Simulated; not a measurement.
Run report: SbH₃, geometry relaxation

SbH₃, computed with RKS PBE0-D4/def2-TZVP.

Figures and captions count atoms from 1; the log counts them from 0 in places.

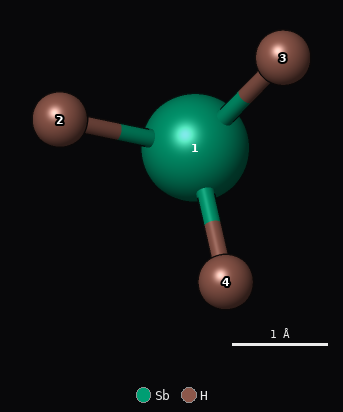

The input geometry (ball-and-stick view, seen on its broad side; atoms are numbered from 1 in the order of the input). Sticks mark near contacts.

## Input
```yaml
crystal:
  periodic: [false, false, false]
  atoms:
    - {symbol: Sb, position_ang: [-0.699084, 0.041633, 1.248918]}
    - {symbol: H, position_ang: [0.731257, 0.877518, 0.833882]}
    - {symbol: H, position_ang: [-0.226089, -1.315647, 0.326455]}
    - {symbol: H, position_ang: [0.040282, -0.607049, 2.648931]}
basis:
  gaussian: {orbitals: def2-TZVP}
hamiltonian: {xc: pbe0, dispersion: d4}
relax: {f_tol: 0.005, max_steps: 200}
```

Machine: 4 threads of Arm Neoverse V1, 23 GiB of memory available, shared host.

Command:
```bash
dft run in.yaml --threads 4 --pin off --events-out ev --progress --plain --max-ram 9574MiB
```

## What the program printed
```
Functional definition: PBE0
  name "PBE0"
  cite "Adamo & Barone, J. Chem. Phys. 110, 6158 (1999) doi:10.1063/1.478522"
  cite "Perdew, Burke & Ernzerhof, Phys. Rev. Lett. 77, 3865 (1996) doi:10.1103/PhysRevLett.77.3865"
  parent pbe
  parameter a = 0.25
  parameter kappa = 0.804
  parameter beta = 0.06672455060314922
  exchange = (1 - a)*pbe_x(kappa = kappa, mu = beta*pi^2/3) + a*exact_x
  correlation = pbe_c(beta = beta)
573 factors; their error is unknown
mean field evaluation 1: about -6585.5761 eV, gradient 8.3e0 eV
mean field evaluation 2: about -6585.6893 eV, gradient 6.7e0 eV
mean field evaluation 4: about -6585.7887 eV, gradient 2.2e-1 eV
mean field evaluation 8: about -6585.9691 eV, gradient 7.3e-3 eV
mean field -6585.96908849 eV, -242.0298998718 hartree, gradient 4.1e-5 eV, S^2 0.000000; 0 other end points of the search recorded, 0 dependent functions left out
the calculation of the forces begins
reference -6585.96911556 eV, -242.0299008667 hartree; 13, 13 occupied and 55, 55 virtual orbitals, 573 factors
relax step   1: F+E_penalty+E_count = -6586.00343283 eV  Δ(F+E_penalty+E_count) = +0.000e0 eV  max|allowed force component| = 4.276e-2 eV/Å  Δτ_max = 0.0000 Å  (23 SCF iters, accepted)
these checks for a lower state are left out or cut short: starts, cluster_reference, orbital_swaps, neighbouring_geometries, increment
573 factors; their error is unknown
mean field evaluation 16: about -6585.7888 eV, gradient 5.4e-4 eV
mean field -6585.96911488 eV, -242.0299008416 hartree, gradient 2.1e-5 eV, S^2 0.000000; 0 other end points of the search recorded, 0 dependent functions left out
the calculation of the forces begins
reference -6585.96914196 eV, -242.0299018367 hartree; 13, 13 occupied and 55, 55 virtual orbitals, 573 factors
relax step   2: F+E_penalty+E_count = -6586.00345735 eV  Δ(F+E_penalty+E_count) = -2.452e-5 eV  max|allowed force component| = 2.937e-2 eV/Å  Δτ_max = 0.0056 Å  (28 SCF iters, accepted)
these checks for a lower state are left out or cut short: starts, cluster_reference, orbital_swaps, neighbouring_geometries, increment
573 factors; their error is unknown
mean field -6585.96914140 eV, -242.0299018163 hartree, gradient 2.1e-5 eV, S^2 0.000000; 0 other end points of the search recorded, 0 dependent functions left out
the calculation of the forces begins
reference -6585.96916848 eV, -242.0299028114 hartree; 13, 13 occupied and 55, 55 virtual orbitals, 573 factors
relax step   3: F+E_penalty+E_count = -6586.00349059 eV  Δ(F+E_penalty+E_count) = -3.324e-5 eV  max|allowed force component| = 1.620e-2 eV/Å  Δτ_max = 0.0053 Å  (27 SCF iters, accepted)
these checks for a lower state are left out or cut short: starts, cluster_reference, orbital_swaps, neighbouring_geometries, increment
573 factors; their error is unknown
mean field evaluation 32: about -6585.9692 eV, gradient 2.6e-4 eV
mean field -6585.96920597 eV, -242.0299041890 hartree, gradient 2.1e-5 eV, S^2 0.000000; 0 other end points of the search recorded, 0 dependent functions left out
the calculation of the forces begins
reference -6585.96923304 eV, -242.0299051840 hartree; 13, 13 occupied and 55, 55 virtual orbitals, 573 factors
relax step   4: F+E_penalty+E_count = -6586.00355026 eV  Δ(F+E_penalty+E_count) = -5.968e-5 eV  max|allowed force component| = 3.008e-4 eV/Å  Δτ_max = 0.0026 Å  (27 SCF iters, accepted)
```

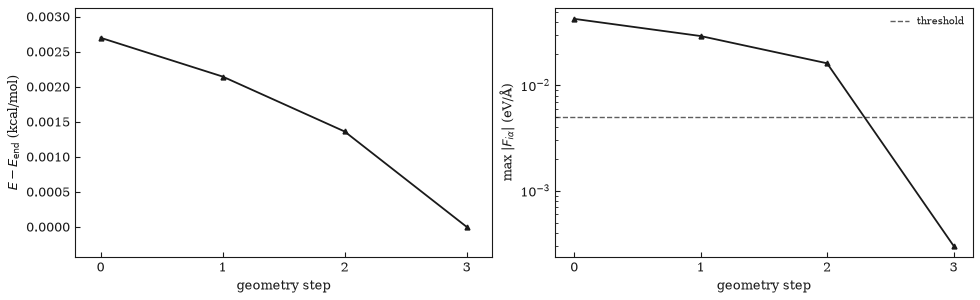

Progress of the relaxation, step by step (the first geometry is step 0 here and step 1 in the log). The energy falls by next to nothing (0.0 kcal/mol) in 3 geometry steps. Largest force component: 0.043 eV/Å at the start, 0.0003 eV/Å at the end. The atoms keep their places after the best rigid fit (all moves are under 0.005 Å).

```
573 factors; their error is unknown
mean field -6585.96920597 eV, -242.0299041890 hartree, gradient 2.1e-5 eV, S^2 0.000000; 1 other end points of the search recorded, 0 dependent functions left out
the calculation of the forces begins
reference -6585.96923304 eV, -242.0299051840 hartree; 13, 13 occupied and 55, 55 virtual orbitals, 573 factors
Total energy: -6586.00357734 eV, -242.0311673137 hartree
Atom 0 at    -0.697989     0.040273     1.250944 Å, force     0.000301    -0.000154     0.000048 eV/Å
Atom 1 at     0.730906     0.876422     0.833091 Å, force     0.000027     0.000301    -0.000078 eV/Å
Atom 2 at    -0.225734    -1.314452     0.325098 Å, force    -0.000182    -0.000156    -0.000163 eV/Å
Atom 3 at     0.039183    -0.605788     2.649052 Å, force    -0.000146     0.000009     0.000193 eV/Å
Dipole moment:    -0.059650     0.026333    -0.001233 e Å
```

## Trajectory as extended XYZ (Å, eV, eV/Å), 4 frames, from step=1 to step=4
```
4
Properties=species:S:1:pos:R:3:forces:R:3 step=1 energy=-6586.00343
Sb   -0.6991    0.0416    1.2489    0.0323  -0.0268   0.0428
H     0.7313    0.8775    0.8339   -0.0047  -0.0037  -0.0036
H    -0.2261   -1.3156    0.3265   -0.0015   0.0082  -0.0039
H     0.0403   -0.6070    2.6489   -0.0260   0.0223  -0.0353
4
Properties=species:S:1:pos:R:3:forces:R:3 step=2 energy=-6586.00346
Sb   -0.6968    0.0386    1.2530   -0.0222   0.0200  -0.0294
H     0.7305    0.8751    0.8314    0.0032   0.0037   0.0064
H    -0.2253   -1.3128    0.3222    0.0007  -0.0080   0.0094
H     0.0379   -0.6044    2.6515    0.0183  -0.0157   0.0136
4
Properties=species:S:1:pos:R:3:forces:R:3 step=3 energy=-6586.00349
Sb   -0.6994    0.0409    1.2510   -0.0046   0.0021  -0.0003
H     0.7304    0.8739    0.8338    0.0081   0.0141  -0.0050
H    -0.2245   -1.3129    0.3267   -0.0034  -0.0124  -0.0109
H     0.0399   -0.6055    2.6467   -0.0001  -0.0039   0.0162
4
Properties=species:S:1:pos:R:3:forces:R:3 step=4 energy=-6586.00355
Sb   -0.6980    0.0403    1.2509    0.0003  -0.0002   0.0000
H     0.7309    0.8764    0.8331    0.0000   0.0003  -0.0001
H    -0.2257   -1.3145    0.3251   -0.0002  -0.0002  -0.0002
H     0.0392   -0.6058    2.6491   -0.0001   0.0000   0.0002
```

## Summary

| quantity | value |
| --- | --- |
| outcome | converged |
| total energy | −6586.0036 eV |
| mean-field energy | −6585.9692 eV |
| dispersion energy | −0.0343 eV |
| SCF solution under orbital rotations | stable |
| largest force (length of the vector) at the end | under 0.001 eV/Å |
| dipole moment | 0.31 D |
| wall time | 2.3 s (CPU time 6.3 s) |
| peak memory | 0.39 GiB |
